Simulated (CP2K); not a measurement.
Input

```
&GLOBAL
  PROJECT batio3_scf
  RUN_TYPE ENERGY_FORCE
  PRINT_LEVEL LOW
&END GLOBAL
&FORCE_EVAL
  METHOD QS
  STRESS_TENSOR ANALYTICAL
  &DFT
    BASIS_SET_FILE_NAME BASIS_MOLOPT_UZH
    POTENTIAL_FILE_NAME POTENTIAL_UZH
    &MGRID
      CUTOFF 600
      REL_CUTOFF 60
      NGRIDS 4
    &END MGRID
    &QS
      METHOD GPW
      EPS_DEFAULT 1.0E-9
    &END QS
    &KPOINTS
      SCHEME MONKHORST-PACK 7 7 7
      GAMMA_CENTERED T
      SYMMETRY T
      SYMMETRY_BACKEND SPGLIB
    &END KPOINTS
    &SCF
      SCF_GUESS ATOMIC
      EPS_SCF 1.0E-6
      MAX_SCF 100
      ADDED_MOS 19
      CHOLESKY OFF
      EPS_EIGVAL 1.0E-7
      &DIAGONALIZATION ON
        ALGORITHM STANDARD
      &END DIAGONALIZATION
      &MIXING ON
        METHOD BROYDEN_MIXING
        ALPHA 0.4
        BETA 1.5
        NBUFFER 8
      &END MIXING
      &SMEAR ON
        METHOD FERMI_DIRAC
        ELECTRONIC_TEMPERATURE [K] 580.226
      &END SMEAR
    &END SCF
    &XC
      &XC_FUNCTIONAL
        &GGA_X_PBE
        &END GGA_X_PBE
        &GGA_C_PBE
        &END GGA_C_PBE
      &END XC_FUNCTIONAL
    &END XC
    &PRINT
      &KPOINTS ON
      &END KPOINTS
      &MULLIKEN ON
      &END MULLIKEN
      &MO ON
        ENERGIES T
        OCCUPATION_NUMBERS T
        &EACH
          QS_SCF 0
        &END EACH
        ADD_LAST NUMERIC
      &END MO
      &E_DENSITY_CUBE ON
        STRIDE 2
      &END E_DENSITY_CUBE
      &V_HARTREE_CUBE ON
        STRIDE 2
      &END V_HARTREE_CUBE
      &ELF_CUBE ON
        STRIDE 2
      &END ELF_CUBE
    &END PRINT
  &END DFT
  &SUBSYS
    &CELL
      A 4.0060000000 0.0000000000 0.0000000000
      B 0.0000000000 4.0060000000 0.0000000000
      C 0.0000000000 0.0000000000 4.1662400000
      PERIODIC XYZ
    &END CELL
    &COORD
      SCALED
      Ba  0.5000000000 0.5000000000 0.5000000000
      Ti  0.0000000000 0.0000000000 0.0000000000
      O   0.0000000000 0.0000000000 0.5000000000
      O   0.0000000000 0.5000000000 0.0000000000
      O   0.5000000000 0.0000000000 0.0000000000
    &END COORD
    &KIND Ba
      BASIS_SET DZVP-MOLOPT-PBE-GTH-q10
      POTENTIAL GTH-PBE-q10
    &END KIND
    &KIND Ti
      BASIS_SET DZVP-MOLOPT-PBE-GTH-q12
      POTENTIAL GTH-PBE-q12
    &END KIND
    &KIND O
      BASIS_SET DZVP-MOLOPT-PBE-GTH-q6
      POTENTIAL GTH-PBE-q6
    &END KIND
    &PRINT
      &ATOMIC_COORDINATES ON
      &END ATOMIC_COORDINATES
      &CELL ON
      &END CELL
      &SYMMETRY ON
      &END SYMMETRY
    &END PRINT
  &END SUBSYS
  &PRINT
    &FORCES ON
    &END FORCES
    &STRESS_TENSOR ON
    &END STRESS_TENSOR
  &END PRINT
&END FORCE_EVAL
```

Launched as:

```sh
OMP_NUM_THREADS=1 mpirun -n 4 cp2k.psmp -i batio3_scf.inp -o batio3_scf.out
```

Below, planes, directions and counts refer to the conventional cell (a = 4.01 Å, b = 4.01 Å, c = 4.17 Å, α = 90.00°, β = 90.00°, γ = 90.00°).

Space group P4/mmm; changed on purpose from its base cell (strain c = 0.04).

Theory: CP2K 2026.2, Kohn-Sham DFT of a periodic cell, PBE, GTH-PBE with UZH-DZVP basis.

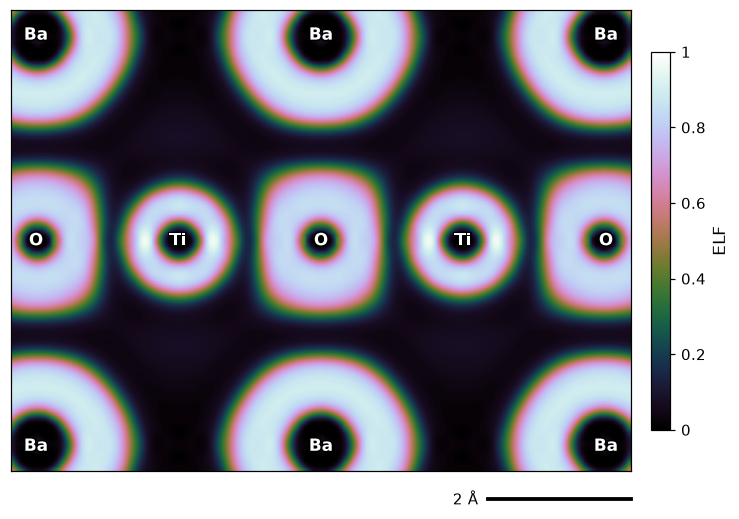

BaTiO₃. Electron localisation function on the (011) plane of the conventional cell.

In a pseudopotential calculation such maps are meaningful between the atoms, not at the nuclei.

Read the bonding off the picture.

- Atoms in the plane: Ba, Ti and O.
- Ti–O (2.00 Å): the ELF is about 0.15 at the midpoint (no localised pair shows between them).
- Ba–O (2.89 Å): the ELF is about 0.10 at the midpoint; a closed-shell, largely ionic contact.
- The features right at Ba and Ti lie inside the core regions, where the map follows smoothed inner orbitals and isn't to be read closely.

Cost: the PBE single point behind this (5 atoms in its input) took 16 s (wall time) on 4 MPI ranks of AMD EPYC 9R45 (Zen 5). The host was shared with other jobs.
